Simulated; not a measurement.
# Relaxation around an H interstitial in BP

An H interstitial in BP, a crystal with space group F4̄3m: charge state −1, in a supercell of 55 atoms. The atoms were relaxed with r²SCAN.

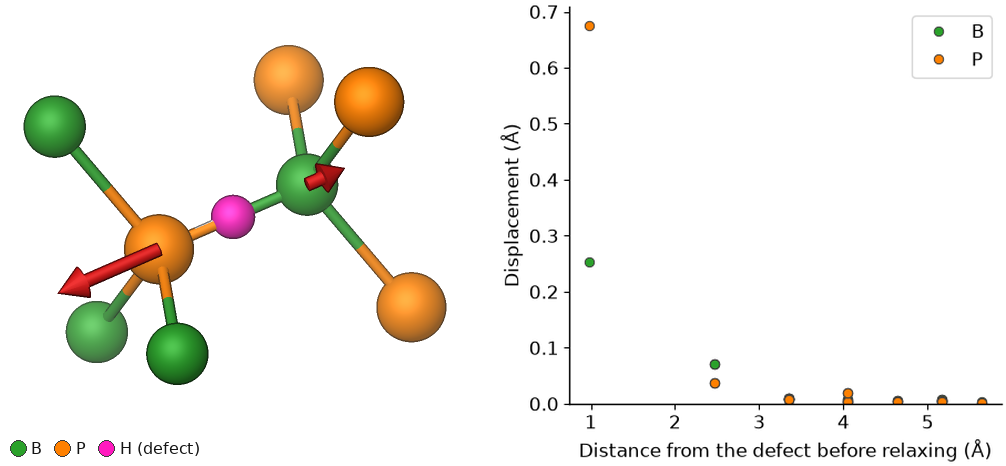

Left: the surroundings of the defect before relaxing, with arrows 2 times as long as the displacements. Right: how far each other atom moves.

The nearest neighbours of the H atom are one B and one P. Their distance from it grows from 0.98 to 1.45 Å on average. They don't all do so alike: afterwards they lie between 1.19 and 1.71 Å away. The largest displacement of another atom is 0.68 Å; beyond 4.8 Å, half the shortest distance between a defect and its periodic image, no atom moves by more than 0.01 Å.

Measured cost: 3.5 min on 4 threads of Arm Neoverse V1, shared host (relaxation of atoms, r2SCAN, B27P27H, 55 atoms, charge -1, k-mesh 2×2×2, cutoff 500 eV).
